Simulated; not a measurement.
# The vacancy V_O (site 1) in LiLaO2 (P2_1/c) at charge +1, part 2 of 2

Aim: the structure, spin and electronic states of V_O (site 1) in LiLaO2 (P2_1/c) with charge +1. The model is a cell of 64 host atoms with 1 O taken out.

Plane-wave PAW DFT, PBEsol; relaxation and single points of a defect supercell at fixed charge in a uniform background.

So far: Starting point; Relaxation, PBEsol.

## 2. Relaxation, PBEsol (continued)

Level of this step: plane-wave PAW DFT, PBEsol; relaxation of all atoms of a defect supercell at fixed charge in a uniform background.

Relaxation path:

| step | energy less that of the first step (eV) | largest force component (eV/Å) |
| --- | --- | --- |
| 1 | 0.0000 | 1.4313 |
| 2 | -0.4897 | 1.5465 |
| 3 | -0.9817 | 1.0171 |
| 4 | -1.1244 | 0.3336 |
| 5 | -1.1516 | 0.0609 |
| 6 | -1.1545 | 0.0357 |
| 7 | -1.1573 | 0.0303 |
| 8 | -1.1588 | 0.0248 |
| 9 | -1.1543 | 0.1611 |
| 10 | -1.1619 | 0.0274 |
| 11 | -1.1679 | 0.0634 |
| 12 | -1.1881 | 0.1291 |
| 13 | -1.2213 | 0.0795 |
| 14 | -1.1972 | 0.2982 |
| 15 | -1.2311 | 0.0375 |
| 16 | -1.2381 | 0.0354 |
| 17 | -1.2455 | 0.0839 |
| 18 | -1.2439 | 0.0780 |
| 19 | -1.2491 | 0.0340 |
| 20 | -1.2520 | 0.0190 |

Relaxation steps 9, 14, 18 were tried and not accepted.

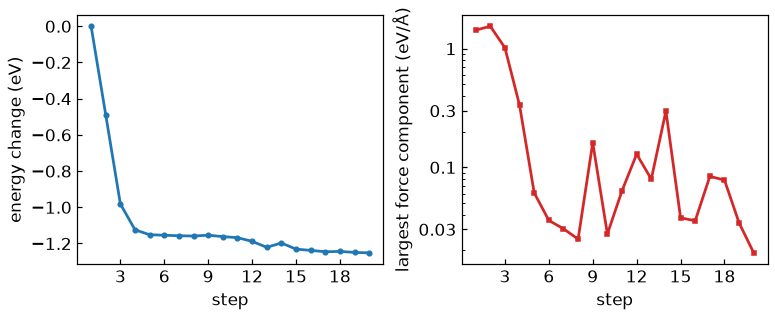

Energy and largest force along the relaxation.

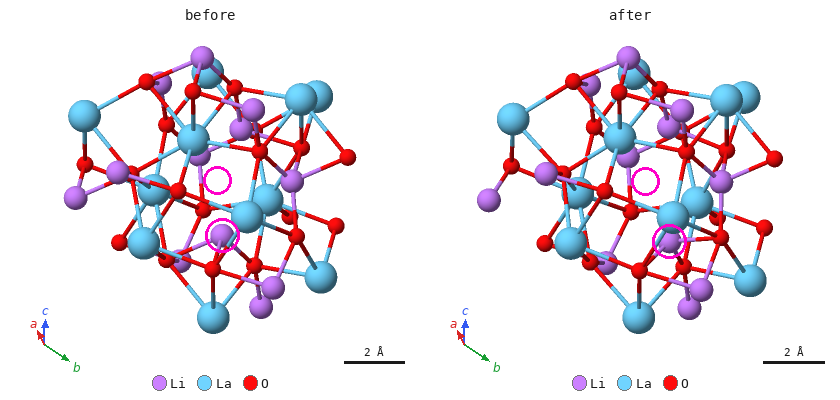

Before and after: the atoms that start within 5 Å of the centre. Li1, which moves most, is ringed if it is among them. A ring with no atom in it marks the empty centre.

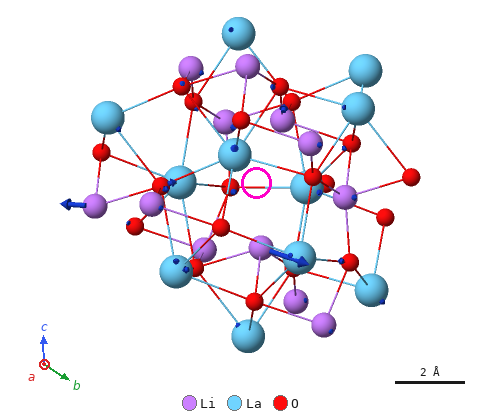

Displacements in the relaxation from the typed sites near the centre, exaggerated, the mean shift taken out; the longest in the cell stands for 0.80 Å. A ring marks the centre wherever it is empty.

The atoms that moved most (Å, from the sites as typed, ahead of the random displacement, the mean shift of all atoms taken out):

| atom | dx | dy | dz | length |
| --- | --- | --- | --- | --- |
| Li1 | 0.177 | -0.116 | 0.767 | 0.795 |
| Li10 | -0.152 | -0.052 | -0.487 | 0.513 |
| Li7 | 0.132 | 0.070 | -0.087 | 0.173 |
| O42 | 0.146 | 0.018 | 0.089 | 0.173 |
| Li11 | -0.046 | -0.007 | -0.148 | 0.155 |
| La23 | -0.060 | 0.110 | 0.058 | 0.138 |
| O33 | -0.050 | -0.040 | -0.111 | 0.128 |
| La25 | -0.066 | -0.053 | -0.084 | 0.120 |

The largest force component ends at 0.0190 eV/Å, within the tolerance of 0.02 eV/Å. The energy fell by 1.25 eV, counted from the randomly displaced start.

Neighbours of the ideal centre at the end:

| atom | distance (Å) |
| --- | --- |
| Li7 | 2.137 |
| Li1 | 2.316 |
| La23 | 2.538 |
| La25 | 2.566 |
| La17 | 2.598 |
| O40 | 2.932 |
| Li12 | 2.954 |
| O42 | 2.958 |

## 3. Single point

Defect states can disperse in a cell of this size, so the energy is taken again at a 2×2×2 shifted mesh, on the relaxed structure. This run also reports how far each state near the gap is spread, and the spin density at the nuclei.

The sampling is now a 2×2×2 shifted mesh.

qp1_M1.point/input.yaml reads:

```yaml
crystal:
  checkpoint: "../qp1_M1.relax.run"
  host: checkpoint
total_charge: 1
basis:
  ecutwfc: 420
  xc_grid: 2
hamiltonian:
  xc: pbesol
kpoints:
  mp_grid: { grid: [2, 2, 2], shift: [0.5, 0.5, 0.5] }
magnetization:
  spin_polarized: true
  initial_magnetization: 1
  spin_locking: { lock_magnetization: hard }
scf:
  occupations: { method: fermi_dirac, width: 0.01 }
  max_iter: 100
output:
  forces: true
  eigenvalues: true
  charged_corrections:
    epsilon: [4.5, 4.58, 4.51]
    static_epsilon: [[20.94, 0.0, 1.74], [0.0, 19.87, 0.0], [1.74, 0.0, 23.55]]
    defect_position: [0.416717, 0.315001, 0.528692]
  eigenstates: { localisation: true }
  populations: true
  efg: {}
checkpoint:
  read: "../qp1_M1.relax.run"
  write: "../qp1_M1.point.run"
  compress: false
  write_wavefunctions: false
  write_every: 100000
```

Started as:

```sh
dft run input.yaml --threads 4 --pin off --max-ram 7536MiB --backend cpu --events-out ev --progress --plain --runs-dir out
```

Numbers of over 12 decimals in the logs are rounded to 6 here.

Output:

```text
[...]
crystal.checkpoint: the structure is that of <dir>, a `relax` run, at its step 20: its result, under pbesol at a charge of 1 e; 63 atoms read, 0 with a starting moment; crystal.structure_sha256 for this input is
La: projections on atomic orbitals take those of the free atom [Kr 4d10] 4f0 5s2 5p6 5d1 6s2, of charge +0.00 (hamiltonian.pseudopotentials.projection_atoms); the dataset's partial waves leave at most 1.9e-5 of an orbital's norm unspanned inside its sphere
La: output.efg is read without spin–orbit coupling, which moves field gradients at and beside such atoms by some per cent and up to a factor of two; PAW files take it under magnetization.noncollinear and magnetization.spin_orbit
[...]
Crystal: 63 atoms, lattice volume = 819.245 Å³
Basis set: ecut = 420 eV, 16015 PW (Γ), exchange–correlation on 150×128×150 points (8 copies of the dense FFT grid, shifted against one another)
Bands: 268, of which v1, the nominal top of the filled ones, is band 205 counted from 1 (204 counted from 0)
Symmetry: 1 space group operations
[...]
k-points: 4 of 8 (time reversal used)
[...]
Stability of the state it starts from, as read at its close in the collinear treatment: not read negative (Ritz values of 1 − χ₀K, real part plus size of imaginary part, from 0.99 to 1.2, by its mixing steps under no symmetry); [...]
Starting moments: Σ|m| = 1 μB on 63 of 63 sites; this step starts from the density that it was given
[...]
iter 1 solved again at ethr=1.26e-7 eV; its pass at ethr=3.10e-3 eV (dr2=5.15e-4 eV) is discarded
[...]
SCF iter   7: F=-119323.552973 eV  HF=-119323.552973 eV  |F-HF|=5.53e-10  |Δ(HF+E_count)|=   4.58e-9  Δρ=2.10e-7 (↑1.84e-7 ↓2.10e-7)  dr2=1.11e-9  dr2_m=9.19e-11  M=1.000 μB ∫|m|=1.027 μB  ethr=2.36e-12  ⟨swp⟩=2.5  Hψ=3816  notcnv=0
SCF 1 converged in 7 iterations: F = -119323.552973 eV  dr2 = 1.11e-9
[...]
SCF converged after 7 iterations
[...]
Magnetization: 1.0000 μB (205.0000 up, 204.0000 down)
Absolute magnetization: 1.0279 μB (∫|ρ↑−ρ↓|, with the PAW one-centre terms)
[...]
Per-site moments (μB) at R_I (Å): [(0.015331, 0.799626), (3.508350633113648e-5, 0.783151), (2.5092123902034814e-5, 0.770409), [... 60 left out ...]
Free energy (F): -119323.552973 eV
[...]
Internal energy: -119323.552973 eV  (E = F + TS)
E sigma→0 (E₀):  -119323.552973 eV
Fermi energy:    11.377248 (↑ 11.487460, ↓ 10.245556) eV
[...]
--- Forces (eV/Å), atoms counted from 1 ---
  atom   1  Li    -0.00498247    -0.00567357    -0.00514952
  atom   2  Li    -0.00185327    -0.00010123    -0.00022811
  [... 4 atoms left out ...]
  atom   7  Li     0.00140934     0.00380149    -0.00022979
  [... 4 atoms left out ...]
  atom  12  Li     0.00063944     0.00028541     0.00086221
  [... 4 atoms left out ...]
  atom  17  La     0.00989574    -0.01592724    -0.00727247
  [... 5 atoms left out ...]
  atom  23  La     0.00814530     0.01044932     0.00187503
  [... 1 atom left out ...]
  atom  25  La     0.00024282    -0.01243902    -0.00004359
  [... 14 atoms left out ...]
  atom  40  O     -0.00240874    -0.00363941    -0.00522492
  [... 1 atom left out ...]
  atom  42  O      0.00282024     0.00086427     0.00067960
  [... 6 atoms left out ...]
  atom  49  O     -0.00922065     0.01696493    -0.00365520
  [... 12 atoms left out ...]
  atom  62  O     -0.00463717    -0.00401972    -0.00157260
  [... 1 atom left out ...]
  max |Σ_I F_I| component: 1.05e-5 eV/Å
--- PAW observables at the nuclei: V_zz in 10²¹ V/m², potentials from the cell's mean, atoms counted from 1 ---
  atom   1  Li V_zz =    +0.231857   η = 0.4588   by run symmetry: allowed
            electrostatic potential = -173.991498 V   contact ρ = 93.141006 e/Å³   contact ρ_s (e/Å³): all electrons +0.130138, valence +0.126350
  [... 10 lines on atoms farther from the defect left out ...]
  atom   7  Li V_zz =    -0.320071   η = 0.8834   by run symmetry: allowed
[...]
atom  12  Li V_zz =    -0.065197   η = 0.4324   by run symmetry: allowed
[...]
atom  17  La V_zz =   +15.205221   η = 0.4792   by run symmetry: allowed
[...]
atom  23  La V_zz =   +19.737224   η = 0.6108   by run symmetry: allowed
[...]
atom  25  La V_zz =   -15.008713   η = 0.7710   by run symmetry: allowed
[...]
atom  40  O  V_zz =    +1.353503   η = 0.9301   by run symmetry: allowed
[...]
atom  42  O  V_zz =    +1.607667   η = 0.6333   by run symmetry: allowed
[...]
atom  49  O  V_zz =    +1.573528   η = 0.1890   by run symmetry: allowed
[...]
atom  62  O  V_zz =    +1.944992   η = 0.2151   by run symmetry: allowed
[...]
--- Charged-cell corrections in eV (Makov–Payne, q = +1.000 e, ε = [4.500, 4.580, 4.510] of the electrons, [[20.940, 0.000, 1.740], [0.000, 19.870, 0.000], [1.740, 0.000, 23.550]] with the ions) ---
[...]
F Makov-Payne    = n/a  (the rows are of the electrons' constant alone; dft place-levels tells what screens the charge)
[...]
--- Band table (eV; the first three rows and the last of 8) ---
[...]
[... further k-points left out ...]
--- Löwdin populations: 63 sites ---
  site symbol       q [e]    m [muB]
     0     Li      2.3124     0.0923
     1     Li      2.2573     0.0014
  [... 4 atoms left out ...]
     6     Li      2.2955     0.0537
  [... 4 atoms left out ...]
    11     Li      2.2695     0.0165
  [... 4 atoms left out ...]
    16     La     10.2768     0.1776
  [... 5 atoms left out ...]
    22     La     10.2986     0.2167
  [... 1 atom left out ...]
    24     La     10.2657     0.1756
  [... 14 atoms left out ...]
    39      O      6.6636     0.0064
  [... 1 atom left out ...]
    41      O      6.5794    -0.0006
  [... 6 atoms left out ...]
    48      O      6.7245    -0.0019
  [... 12 atoms left out ...]
    61      O      6.7349     0.0003
  [... 1 atom left out ...]
  spilling = 0.004552 (of n_electrons = 409.000000)
```

Run time: 2.5 min. Hardware: 4 threads of Arm Neoverse V2, shared host; peak memory 4.8 GiB.

Under PBEsol at a 2×2×2 shifted mesh the largest force component on this structure is 0.02 eV/Å.

States next to the filling edge at the first k-point, on the run's own zero (eigenstates.tsv). The participation number counts the atoms that a state is spread over, of 63; bands count from 0.

| spin | band | energy (eV) | occupation | participation | largest share on | share |
| --- | --- | --- | --- | --- | --- | --- |
| down | 198 | 8.236 | 1.00 | 30.0 | O46 | 0.06 |
| down | 199 | 8.290 | 1.00 | 26.2 | O50 | 0.12 |
| down | 200 | 8.302 | 1.00 | 31.8 | O37 | 0.06 |
| down | 201 | 8.327 | 1.00 | 26.9 | O48 | 0.08 |
| down | 202 | 8.422 | 1.00 | 25.7 | O33 | 0.10 |
| down | 203 | 8.463 | 1.00 | 31.8 | O37 | 0.05 |
| down | 204 | 11.959 | 0.00 | 12.3 | Li1 | 0.16 |
| down | 205 | 12.404 | 0.00 | 32.2 | La23 | 0.09 |
| down | 206 | 12.622 | 0.00 | 37.4 | La24 | 0.07 |
| down | 207 | 12.666 | 0.00 | 38.3 | La20 | 0.06 |
| down | 208 | 12.701 | 0.00 | 40.5 | La21 | 0.05 |
| up | 199 | 8.286 | 1.00 | 26.0 | O50 | 0.12 |
| up | 200 | 8.298 | 1.00 | 31.8 | O37 | 0.06 |
| up | 201 | 8.323 | 1.00 | 26.9 | O48 | 0.08 |
| up | 202 | 8.417 | 1.00 | 25.9 | O33 | 0.10 |
| up | 203 | 8.459 | 1.00 | 31.6 | O37 | 0.05 |
| up | 204 | 10.827 | 1.00 | 9.6 | Li1 | 0.20 |
| up | 205 | 12.171 | 0.00 | 20.5 | La23 | 0.13 |
| up | 206 | 12.591 | 0.00 | 39.2 | La24 | 0.07 |
| up | 207 | 12.645 | 0.00 | 39.0 | La28 | 0.06 |
| up | 208 | 12.687 | 0.00 | 41.2 | La21 | 0.05 |
| up | 209 | 12.741 | 0.00 | 39.6 | La25 | 0.06 |

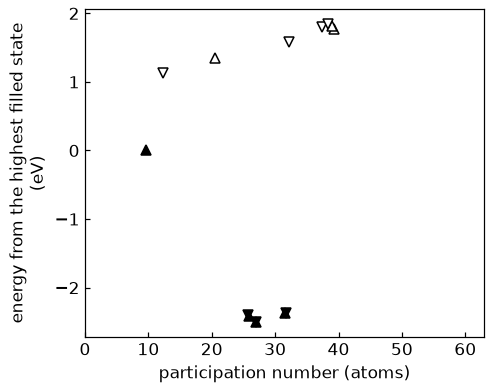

States next to the filling edge at the first k-point: energy against spread. Filled marks are occupied, open marks empty; triangles up and down are the spins.

Under PBEsol at the first k-point of a 2×2×2 shifted mesh, the highest filled state is spin up, spread over 10 of 63 atoms, and the lowest empty one, 1.13 eV above it, is spin down, spread over 12 of 63 atoms.

Löwdin populations of the atoms near the centre, and their excess over far atoms of the same element, which can also hold differences between inequivalent host sites (the log counts sites from 0):

| atom | distance from the centre (Å) | electrons | excess |
| --- | --- | --- | --- |
| Li7 | 2.14 | 2.296 | 0.039 |
| Li1 | 2.32 | 2.312 | 0.056 |
| La23 | 2.54 | 10.299 | 0.083 |
| La25 | 2.57 | 10.266 | 0.050 |
| La17 | 2.60 | 10.277 | 0.061 |
| O40 | 2.93 | 6.664 | -0.029 |
| Li12 | 2.95 | 2.269 | 0.013 |
| O42 | 2.96 | 6.579 | -0.114 |

The atoms' spheres hold 0.18 of the 1 μB, none over 0.04 μB.

Isotropic hyperfine couplings from the contact spin densities (Fermi contact term with core polarisation, no dipolar part), the largest:

| atom | isotope | distance from the centre (Å) | contact spin density (e/Å³) | A (MHz) |
| --- | --- | --- | --- | --- |
| La23 | 139La | 2.54 | 2.71 | 255.1 |
| La17 | 139La | 2.60 | 1.99 | 187.6 |
| La25 | 139La | 2.57 | 1.63 | 154.1 |
| Li1 | 7Li | 2.32 | 0.130 | 33.5 |
| Li7 | 7Li | 2.14 | 0.0832 | 21.4 |
| La28 | 139La | 4.03 | 0.149 | 14.0 |
| La30 | 139La | 4.81 | 0.112 | 10.6 |
| O47 | 17O | 4.90 | 0.0815 | -7.3 |
| O40 | 17O | 2.93 | 0.0743 | -6.7 |
| La32 | 139La | 4.15 | 0.0692 | 6.5 |

From the caveats of place-levels on the PBEsol run of this state at a 2×2×2 shifted mesh, each cut to its opening words:

- charge +1 (1 μB): its displacements don't fall off away from the defect: farther atoms stand 0.048 Å off the host's places

## 4. What came out

- charge: +1
- total moment: 1.00 μB, locked in the input
- energy gained in the first finished relaxation of this state as set up: 1.25 eV, from the randomly displaced start
- largest displacement from the ideal sites: 0.80 Å
- atoms nearest to the centre: Li 2.14, Li 2.32, La 2.54, La 2.57, La 2.60, O 2.93, Li 2.95, O 2.96 Å
- correction by place-levels, image charge and alignment (PBEsol): -0.01 eV
- highest filled state at the first k-point: spin up, spread over 10 of 63 atoms
- lowest empty state at the first k-point: 1.13 eV above it, spin down, spread over 12 of 63 atoms
- largest contact hyperfine coupling: 255 MHz (139La, La23)

In words: At charge +1 the cell relaxes by 1.25 eV from its start (a figure that depends in part on that start) in its first finished relaxation; after the last one (PBEsol) atoms stand up to 0.80 Å from the ideal sites; at the first k-point the highest filled state is spread over 10 of 63 atoms and the lowest empty one lies 1.13 eV above it. place-levels (PBEsol) holds charge +1 at 1 μB, and puts (+2/+1) at 2.10 eV and (+1/0) at 2.95 eV above the valence top, with a gap of 3.74 eV. The energy fell by 1.252 eV from the randomly displaced start; against the sites as typed, Li1 ends farthest off, by 0.80 Å, once the mean shift is taken out. Against a neutral run at the same places, place-levels reads the difference in charge as narrow (1.15 Å where it is widest against the cell, wide from 1.27 Å); the carrier so read can be that of either run. What this leaves open: PBEsol makes the gap too small and tends to spread out bound carriers; spin–orbit coupling, which can matter with heavy atoms, is left out.

[Logs are printed without paths, hosts, clocks, repeated set-up lines and the standing remarks that a program may print on its own settings, such as how far it seeks lower states.]

[Hosts, paths, dates, database ids (printed as entryN), source tags and the programs' standing remarks are cut or masked in the printed files.]

[A defect's name tells the site on which it was built; relaxed atoms can leave that site.]

[For some hosts the program warned that the k-mesh of the response run may be too coarse for force constants and the static dielectric constant; such warnings are not shown here.]
